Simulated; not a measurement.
# Structure of Cd

Cd in the trigonal space group R3̄m, a = 3.213 Å and c = 7.079 Å. The picture shows the structure after relaxing cell and atoms with PBEsol.

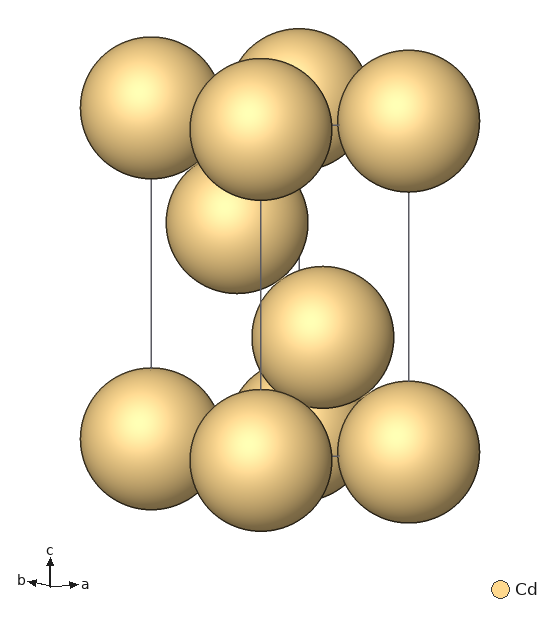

Balls are drawn so that nearest neighbours touch.

Each Cd has twelve Cd neighbours, six at 3.00 Å and six at 3.21 Å, at the corners of a distorted cuboctahedron.

The conventional cell holds 3 formula units in 63.3 Å³, which makes a density of 8.85 g/cm³. This is not the usual form of Cd, which has the space group P6₃/mmc.

Cost of the run (cell relaxation, PBEsol, Cd, 1 atom, k-mesh 15×15×15, cutoff 420 eV): 6.2 s of wall time on 4 threads of Intel Xeon Platinum 8488C (Sapphire Rapids), shared host.
